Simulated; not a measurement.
**BSiP+ (quartet): the correlation ladder, cc-pVDZ**

Aim: climb from Hartree-Fock through coupled cluster and multireference methods for BSiP+ (quartet) at one geometry and basis, and see what each rung misses.

The runs use an electronic-structure code, Gaussian basis; cc-pVDZ, core rule «outside noble gas», up to 11 orbitals frozen.

Plan: UHF; CCSD(T) on ROHF; CCSD(T) on UHF; BCCD(T) on ROHF; CISD as a restricted active space (open shells left free, so some higher excitations enter); CCSDT(Q) on ROHF; CCSDT(Q) on UHF; CASSCF and MRCISD+Q, 9 electrons in 11 orbitals; CASSCF and MRCISD+Q(relaxed), 9 electrons in 11 orbitals; CASSCF and NEVPT2, 9 electrons in 11 orbitals.

24 further runs of the same task are left out: 1 for a known fault of the program, 10 that didn't finish, 13 set aside as unsound or not needed. Runs told in other sessions of the task aren't counted.

## Step 1: The geometry

The geometry is a PBE0/def2-TZVP stationary point (not a proven minimum) of the parent state, kept for this charge and spin.

3 atoms, charge 1, spin multiplicity 4.

Atoms are counted from 1 here; the program's logs count them from 0.

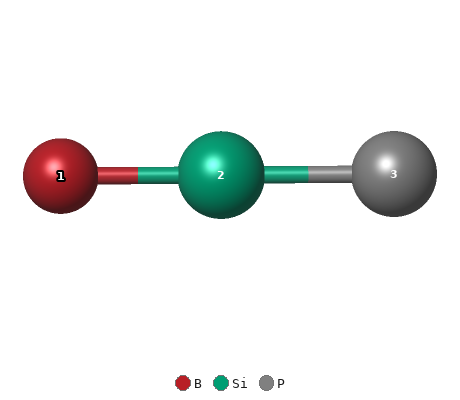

The geometry (boron red, silicon teal, phosphorus grey); atoms are numbered from 1 in the order of the file.

In the tables R marks a restricted open-shell determinant and U an unrestricted one; 'valence' is the active space of 9 electrons in 11 orbitals; energies count from the table's Hartree-Fock row.

## Step 2: UHF

The input, in.yaml:

```yaml
crystal:
  periodic: [false, false, false]
  atoms:
    - {symbol: B, position_ang: [0.000000, 0.000000, 1.909700]}
    - {symbol: Si, position_ang: [0.000000, 0.000000, 0.048400]}
    - {symbol: P, position_ang: [0.000000, 0.000000, -1.958100]}
basis:
  gaussian: {orbitals: cc-pVDZ}
total_charge: 1
magnetization: {spin_polarized: true, initial_magnetization: 3}
hamiltonian: {xc: hf}
output: {orbitals: {seedname: orbitals}}
```

Started as:

```sh
dft run in.yaml --threads 1 --pin off --events-out ev --progress --plain --max-ram 2393MiB
```

Standard output:

```text
Functional definition: HF
  name "HF"
  cite "Fock, Z. Phys. 61, 126 (1930) doi:10.1007/BF01340294"
  parent pbe
  exchange = exact_x
  correlation = 0
510 factors; integrals over basis functions are off by at most 1.1e-3 eV
mean field evaluation 1: about -17789.6761 eV, gradient 1.1e1 eV
mean field evaluation 2: about -17789.9823 eV, gradient 1.1e1 eV
mean field evaluation 4: about -17792.2029 eV, gradient 3.7e0 eV
mean field evaluation 8: about -17792.8410 eV, gradient 7.6e-1 eV
mean field evaluation 16: about -17792.9124 eV, gradient 1.3e-2 eV
mean field evaluation 32: about -17793.2786 eV, gradient 1.4e-5 eV
mean field evaluation 64: about -17791.8626 eV, gradient 2.8e0 eV
mean field evaluation 96: about -17792.9462 eV, gradient 1.1e0 eV
mean field evaluation 128: about -17793.0443 eV, gradient 5.2e-1 eV
mean field evaluation 160: about -17790.5084 eV, gradient 7.3e0 eV
mean field evaluation 192: about -17793.0558 eV, gradient 4.8e-1 eV
mean field evaluation 224: about -17793.2653 eV, gradient 3.4e-1 eV
mean field evaluation 256: about -17793.1186 eV, gradient 9.2e-1 eV
mean field evaluation 288: about -17793.1211 eV, gradient 5.4e-1 eV
mean field evaluation 320: about -17791.0988 eV, gradient 8.0e0 eV
mean field evaluation 352: about -17787.8559 eV, gradient 8.4e0 eV
mean field evaluation 384: about -17790.6362 eV, gradient 5.5e-2 eV
mean field -17793.27857525 eV, -653.8909269232 hartree, gradient 1.9e-5 eV, S^2 4.267507; 11 other end points of the search recorded, 0 dependent functions left out
reference -17793.27857525 eV, -653.8909269232 hartree; 18, 15 occupied and 32, 35 virtual orbitals, 510 factors
Total energy: -17793.27857525 eV, -653.8909269232 hartree
```

Run time: 3 s. Hardware: 1 thread of Arm Neoverse V1, shared host.

From the report: ⟨S²⟩ of the determinant 4.268 (pure quartet: 3.75). The determinant of HF (⟨S²⟩ 4.27) is far from a pure spin state, so its energy mixes those of several spin states; that is harmless only where they are near-degenerate.

## Step 3: CCSD(T) on ROHF

Edit in.yaml of step 2 so:

```diff
@@ -9,4 +9,3 @@
 total_charge: 1
-magnetization: {spin_polarized: true, initial_magnetization: 3}
-hamiltonian: {xc: hf}
-output: {orbitals: {seedname: orbitals}}
+magnetization: {spin_polarized: false, initial_magnetization: 3}
+correlation: {method: ccsd_t, electrons: outside_noble_gas}
```

Same command.

Standard output (excerpt; [...] marks lines left out):

```text
Functional definition: HF
  name "HF"
  cite "Fock, Z. Phys. 61, 126 (1930) doi:10.1007/BF01340294"
  parent pbe
[...]
510 factors; integrals over basis functions are off by at most 1.1e-3 eV
[...]
mean field -17792.93351009 eV, -653.8782460124 hartree, gradient 2.5e-6 eV, S^2 3.750000; 14 other end points of the search recorded, 0 dependent functions left out
[...]
determinant -17792.93351009 eV, -653.8782460124 hartree, with singles and doubles -17799.31294251 eV, -654.1126858295 hartree
determinant -17792.62994279 eV, -653.8670901199 hartree, with singles and doubles -17798.96331615 eV, -654.0998372978 hartree
determinant -17790.90582660 eV, -653.8037300185 hartree, with singles and doubles -17797.50980324 eV, -654.0464216838 hartree
determinant -17790.39915590 eV, -653.7851102138 hartree, with singles and doubles -17797.24459646 eV, -654.0366755143 hartree
determinant -17790.23612429 eV, -653.7791189125 hartree, with singles and doubles -17797.00970553 eV, -654.0280434316 hartree
determinant -17789.63763736 eV, -653.7571249235 hartree, with singles and doubles -17796.47439399 eV, -654.0083710955 hartree
determinant -17792.93351009 eV, -653.8782460124 hartree, with singles and doubles -17799.32021839 eV, -654.1129532134 hartree
determinant -17792.62994279 eV, -653.8670901199 hartree, with singles and doubles -17798.97130565 eV, -654.1001309067 hartree
unrestricted determinant -17793.27857525 eV, -653.8909269232 hartree, S^2 4.2675
11 core orbitals not correlated: weight in the atoms' cores, before any rotation towards them, 1.000 or more for the frozen orbitals, at most 0.000 for the correlated occupied ones
reference -17792.93351009 eV, -653.8782460124 hartree; 7, 4 occupied and 32, 35 virtual orbitals, 510 factors
second order -5.23117204 eV of doubles, -0.08498587 eV of singles
cycle   1  -6.38670444 eV  change    3.9e-6 eV  update   4.6e-6
perturbative correction -0.39900127 eV, -0.0146630262 hartree
Total energy: -17799.71921581 eV, -654.1276160980 hartree
```

Run time: 15 s. Hardware: 1 thread of Arm Neoverse V1, shared host.

From the report: correlation -6.7857 eV; T1 0.043; largest double amplitude 0.14.

## Step 4: CCSD(T) on UHF

Edit in.yaml of step 3 so:

```diff
@@ -9,3 +9,3 @@
 total_charge: 1
-magnetization: {spin_polarized: false, initial_magnetization: 3}
+magnetization: {spin_polarized: true, initial_magnetization: 3}
 correlation: {method: ccsd_t, electrons: outside_noble_gas}
```

Same command.

Standard output (excerpt; [...] marks lines left out):

```text
Functional definition: HF
  name "HF"
  cite "Fock, Z. Phys. 61, 126 (1930) doi:10.1007/BF01340294"
  parent pbe
[...]
510 factors; integrals over basis functions are off by at most 1.1e-3 eV
[...]
mean field -17793.27857525 eV, -653.8909269232 hartree, gradient 7.6e-6 eV, S^2 4.267506; 23 other end points of the search recorded, 0 dependent functions left out
determinant -17793.27857525 eV, -653.8909269232 hartree, with singles and doubles -17799.25361711 eV, -654.1105056613 hartree
determinant -17793.26800241 eV, -653.8905383782 hartree, with singles and doubles -17799.24914276 eV, -654.1103412322 hartree
determinant -17792.91241437 eV, -653.8774707589 hartree, with singles and doubles -17798.97504323 eV, -654.1002682601 hartree
determinant -17792.05471843 eV, -653.8459510144 hartree, with singles and doubles -17797.74930130 eV, -654.0552230750 hartree
[...]
determinant -17790.15864566 eV, -653.7762716252 hartree, with singles and doubles -17797.00754034 eV, -654.0279638627 hartree
determinant -17793.27857525 eV, -653.8909269232 hartree, with singles and doubles -17799.29695812 eV, -654.1120984141 hartree
determinant -17793.26800241 eV, -653.8905383782 hartree, with singles and doubles -17799.29323361 eV, -654.1119615410 hartree
determinant -17792.91241437 eV, -653.8774707589 hartree, with singles and doubles -17798.98575757 eV, -654.1006620049 hartree
11 core orbitals not correlated: weight in the atoms' cores, before any rotation towards them, 1.000 or more for the frozen orbitals, at most 0.000 for the correlated occupied ones
reference -17793.26800241 eV, -653.8905383782 hartree; 7, 4 occupied and 32, 35 virtual orbitals, 510 factors
second order -4.63802043 eV of doubles, -0.00000000 eV of singles
cycle   1  -6.02522960 eV  change    1.6e-6 eV  update   3.9e-6
perturbative correction -0.37901032 eV, -0.0139283724 hartree
Total energy: -17799.67224233 eV, -654.1258898544 hartree
```

It took 21 s on 1 thread of Arm Neoverse V1, shared host.

From the report: ⟨S²⟩ of the determinant 4.317 (pure quartet: 3.75); correlation -6.4042 eV; T1 0.074; largest double amplitude 0.15. The determinant of CCSD(T) (⟨S²⟩ 4.32) is far from a pure spin state, so its energy mixes those of several spin states; high orders of coupled cluster remove much of that, low ones don't.

## Step 5: BCCD(T) on ROHF

Edit in.yaml of step 4 so:

```diff
@@ -9,3 +9,3 @@
 total_charge: 1
-magnetization: {spin_polarized: true, initial_magnetization: 3}
-correlation: {method: ccsd_t, electrons: outside_noble_gas}
+magnetization: {spin_polarized: false, initial_magnetization: 3}
+correlation: {method: bccd_t, electrons: outside_noble_gas}
```

The command is unchanged.

Standard output (excerpt; [...] marks lines left out):

```text
Functional definition: HF
  name "HF"
  cite "Fock, Z. Phys. 61, 126 (1930) doi:10.1007/BF01340294"
  parent pbe
[...]
510 factors; integrals over basis functions are off by at most 1.1e-3 eV
[...]
mean field -17792.93351009 eV, -653.8782460124 hartree, gradient 2.5e-6 eV, S^2 3.750000; 14 other end points of the search recorded, 0 dependent functions left out
[...]
determinant -17792.93351009 eV, -653.8782460124 hartree, with singles and doubles -17799.31294251 eV, -654.1126858295 hartree
determinant -17792.62994279 eV, -653.8670901199 hartree, with singles and doubles -17798.96331615 eV, -654.0998372978 hartree
determinant -17790.90582660 eV, -653.8037300185 hartree, with singles and doubles -17797.50980324 eV, -654.0464216838 hartree
determinant -17790.39915590 eV, -653.7851102138 hartree, with singles and doubles -17797.24459646 eV, -654.0366755143 hartree
[...]
determinant -17789.63763736 eV, -653.7571249235 hartree, with singles and doubles -17796.47439399 eV, -654.0083710955 hartree
determinant -17792.93351009 eV, -653.8782460124 hartree, with singles and doubles -17799.32021839 eV, -654.1129532134 hartree
determinant -17792.62994279 eV, -653.8670901199 hartree, with singles and doubles -17798.97130565 eV, -654.1001309067 hartree
unrestricted determinant -17793.27857525 eV, -653.8909269232 hartree, S^2 4.2675
11 core orbitals not correlated: weight in the atoms' cores, before any rotation towards them, 1.000 or more for the frozen orbitals, at most 0.000 for the correlated occupied ones
reference -17792.93351009 eV, -653.8782460124 hartree; 7, 4 occupied and 32, 35 virtual orbitals, 510 factors
second order -5.23117204 eV of doubles, -0.08498587 eV of singles
cycle   1  -6.35652760 eV  change    3.0e-2 eV  update   2.8e-2
[...]
cycle  15  -6.35915163 eV  change    3.0e-6 eV  update   1.0e-5
perturbative correction -0.42695192 eV, -0.0156901938 hartree
Total energy: -17799.71961364 eV, -654.1276307180 hartree
```

It took 16 s on 1 thread of Arm Neoverse V1, shared host.

From the report: correlation -6.7861 eV; largest double amplitude 0.15.

## Step 6: CISD as a restricted active space (open shells left free, so some higher excitations enter)

Edit in.yaml of step 5 so:

```diff
@@ -10,2 +10,2 @@
 magnetization: {spin_polarized: false, initial_magnetization: 3}
-correlation: {method: bccd_t, electrons: outside_noble_gas}
+correlation: {active_space: {ras: {orbitals: [4, 3, 32], electrons: 11, max_holes: 2, max_particles: 2}, fixed_orbitals: true}}
```

The command is unchanged.

Standard output (excerpt; [...] marks lines left out):

```text
Functional definition: HF
  name "HF"
  cite "Fock, Z. Phys. 61, 126 (1930) doi:10.1007/BF01340294"
  parent pbe
[...]
510 factors; integrals over basis functions are off by at most 1.1e-3 eV
[...]
mean field -17792.93351009 eV, -653.8782460124 hartree, gradient 2.5e-6 eV, S^2 3.750000; 11 other end points of the search recorded, 0 dependent functions left out
reference -17792.93351009 eV, -653.8782460124 hartree; 18, 15 occupied and 32, 35 virtual orbitals, 510 factors
state -17798.69209016 eV, -654.0898699266 hartree
Total energy: -17798.69209016 eV, -654.0898699266 hartree
```

It took 10 s on 1 thread of Arm Neoverse V1, shared host.

From the report: 56,664 determinants.

## Step 7: CCSDT(Q) on ROHF

Edit in.yaml of step 6 so:

```diff
@@ -10,2 +10,2 @@
 magnetization: {spin_polarized: false, initial_magnetization: 3}
-correlation: {active_space: {ras: {orbitals: [4, 3, 32], electrons: 11, max_holes: 2, max_particles: 2}, fixed_orbitals: true}}
+correlation: {method: ccsdt_q, electrons: outside_noble_gas}
```

Launched as before.

Standard output (excerpt; [...] marks lines left out):

```text
Functional definition: HF
  name "HF"
  cite "Fock, Z. Phys. 61, 126 (1930) doi:10.1007/BF01340294"
  parent pbe
[...]
911 factors; integrals over basis functions are off by at most 1.4e-7 eV
[...]
mean field -17792.93355261 eV, -653.8782475750 hartree, gradient 2.5e-6 eV, S^2 3.750000; 15 other end points of the search recorded, 0 dependent functions left out
[...]
determinant -17792.93355261 eV, -653.8782475750 hartree, with singles and doubles -17799.31298784 eV, -654.1126874955 hartree
determinant -17792.62998582 eV, -653.8670917010 hartree, with singles and doubles -17798.96336135 eV, -654.0998389590 hartree
determinant -17790.90586781 eV, -653.8037315329 hartree, with singles and doubles -17797.50985294 eV, -654.0464235102 hartree
determinant -17790.39920425 eV, -653.7851119905 hartree, with singles and doubles -17797.24464453 eV, -654.0366772806 hartree
[...]
determinant -17792.93355261 eV, -653.8782475750 hartree, with singles and doubles -17799.32026333 eV, -654.1129548649 hartree
determinant -17792.62998582 eV, -653.8670917010 hartree, with singles and doubles -17798.97135090 eV, -654.1001325696 hartree
unrestricted determinant -17793.27861711 eV, -653.8909284615 hartree, S^2 4.2675
11 core orbitals not correlated: weight in the atoms' cores, before any rotation towards them, 1.000 or more for the frozen orbitals, at most 0.000 for the correlated occupied ones
reference -17792.93355261 eV, -653.8782475750 hartree; 7, 4 occupied and 32, 35 virtual orbitals, 911 factors
second order -5.23118334 eV of doubles, -0.08498586 eV of singles
cycle   1  -5.92290200 eV  change   -6.1e-1 eV  update   1.2e-1
[...]
cycle  44  -6.96053687 eV  change    9.6e-9 eV  update   1.4e-7
perturbative correction -0.12371287 eV, -0.0045463642 hartree
WARN: these amplitudes may be one of several solutions (largest doubles amplitude 0.54, level shift 0.00 eV)
Total energy: -17800.01780236 eV, -654.1385889513 hartree
```

Run time: 64 s. Hardware: 1 thread of Arm Neoverse V1, shared host; peak memory 0.51 GiB.

From the report: correlation -7.0842 eV; T1 0.055; largest double amplitude 0.54. The report flags that the cluster equations may have other roots.

## Step 8: CCSDT(Q) on UHF

Edit in.yaml of step 7 so:

```diff
@@ -9,3 +9,3 @@
 total_charge: 1
-magnetization: {spin_polarized: false, initial_magnetization: 3}
+magnetization: {spin_polarized: true, initial_magnetization: 3}
 correlation: {method: ccsdt_q, electrons: outside_noble_gas}
```

Same command.

Standard output (excerpt; [...] marks lines left out):

```text
Functional definition: HF
  name "HF"
  cite "Fock, Z. Phys. 61, 126 (1930) doi:10.1007/BF01340294"
  parent pbe
[...]
911 factors; integrals over basis functions are off by at most 1.4e-7 eV
[...]
mean field -17793.27861711 eV, -653.8909284615 hartree, gradient 7.2e-6 eV, S^2 4.267505; 25 other end points of the search recorded, 0 dependent functions left out
determinant -17793.27861711 eV, -653.8909284615 hartree, with singles and doubles -17799.25366277 eV, -654.1105073394 hartree
determinant -17793.26804739 eV, -653.8905400311 hartree, with singles and doubles -17799.24918775 eV, -654.1103428853 hartree
determinant -17792.91245459 eV, -653.8774722370 hartree, with singles and doubles -17798.97508826 eV, -654.1002699148 hartree
determinant -17792.05476600 eV, -653.8459527626 hartree, with singles and doubles -17797.74934802 eV, -654.0552247918 hartree
[...]
determinant -17793.27861711 eV, -653.8909284615 hartree, with singles and doubles -17799.29700354 eV, -654.1121000833 hartree
determinant -17793.26804739 eV, -653.8905400311 hartree, with singles and doubles -17799.29327989 eV, -654.1119632416 hartree
determinant -17792.91245459 eV, -653.8774722370 hartree, with singles and doubles -17798.98580306 eV, -654.1006636765 hartree
[...]
11 core orbitals not correlated: weight in the atoms' cores, before any rotation towards them, 1.000 or more for the frozen orbitals, at most 0.000 for the correlated occupied ones
reference -17793.26804739 eV, -653.8905400311 hartree; 7, 4 occupied and 32, 35 virtual orbitals, 911 factors
second order -4.63802354 eV of doubles, -0.00000000 eV of singles
cycle   1  -5.36080155 eV  change   -7.2e-1 eV  update   1.2e-1
[...]
cycle   9  -6.61099856 eV  change   -1.6e-7 eV  update   2.3e-7
perturbative correction -0.13349327 eV, -0.0049057874 hartree
WARN: these amplitudes may be one of several solutions (largest doubles amplitude 0.51, level shift 0.00 eV)
Total energy: -17800.01253922 eV, -654.1383955344 hartree
```

Wall time 1.8 min (1 thread of Arm Neoverse V1, shared host); peak memory 0.6 GiB.

From the report: ⟨S²⟩ of the determinant 4.317 (pure quartet: 3.75); correlation -6.7445 eV; T1 0.092; largest double amplitude 0.51. The determinant of CCSDT(Q) (⟨S²⟩ 4.32) is far from a pure spin state, so its energy mixes those of several spin states; high orders of coupled cluster remove much of that, low ones don't. The report flags that the cluster equations may have other roots.

## Step 9: CASSCF and MRCISD+Q, 9 electrons in 11 orbitals

Edit in.yaml of step 8 so:

```diff
@@ -9,3 +9,3 @@
 total_charge: 1
-magnetization: {spin_polarized: true, initial_magnetization: 3}
-correlation: {method: ccsdt_q, electrons: outside_noble_gas}
+magnetization: {spin_polarized: false, initial_magnetization: 3}
+correlation: {method: fic_mrcisd_q, electrons: outside_noble_gas, active_space: {window: {electrons: 9, orbitals: 11}, shells: [{species: B, l: s, shell: 2}, {species: B, l: p, shell: 2}, {species: P, l: p, shell: 3}, {species: Si, l: s, shell: 3}, {species: Si, l: p, shell: 3}]}}
```

Launched as before.

Standard output (excerpt; [...] marks lines left out):

```text
Functional definition: HF
  name "HF"
  cite "Fock, Z. Phys. 61, 126 (1930) doi:10.1007/BF01340294"
  parent pbe
[...]
911 factors; integrals over basis functions are off by at most 1.4e-7 eV
[...]
mean field -17792.93355261 eV, -653.8782475750 hartree, gradient 2.5e-6 eV, S^2 3.750000; 12 other end points of the search recorded, 0 dependent functions left out
reference -17792.93355261 eV, -653.8782475750 hartree; 18, 15 occupied and 32, 35 virtual orbitals, 911 factors
state -17795.74711878 eV, -653.9816442244 hartree
contracted CI cycle   1: correlation 0.00000000 eV, 0.0000000000 hartree, residual 1.36e1 eV
contracted CI cycle   2: correlation -3.78316788 eV, -0.1390288551 hartree, residual 2.63e0 eV
contracted CI cycle   3: correlation -3.91961908 eV, -0.1440433443 hartree, residual 5.93e-1 eV
contracted CI cycle   4: correlation -3.92659207 eV, -0.1442995971 hartree, residual 1.81e-1 eV
contracted CI cycle   5: correlation -3.92717527 eV, -0.1443210292 hartree, residual 6.12e-2 eV
contracted CI cycle   6: correlation -3.92723894 eV, -0.1443233692 hartree, residual 1.71e-2 eV
contracted CI cycle   7: correlation -3.92724414 eV, -0.1443235601 hartree, residual 4.42e-3 eV
contracted CI cycle   8: correlation -3.92724449 eV, -0.1443235729 hartree, residual 1.21e-3 eV
state -17795.74711878 eV, -653.9816442244 hartree; corrected -17800.03260637 eV, -654.1391329886 hartree
Total energy: -17800.03260637 eV, -654.1391329886 hartree
Checks for a lower state left out: starts, orbital_swaps
```

Run time: 24 s. Hardware: 1 thread of Arm Neoverse V1, shared host; peak memory 0.94 GiB.

From the report: 19,010 determinants; active occupations 1.97, 1.94, 1.40, 1.40, 1.00, 0.57, 0.57, 0.05, 0.04, 0.04, 0.01.

(Part 1 of 2 ends here.)
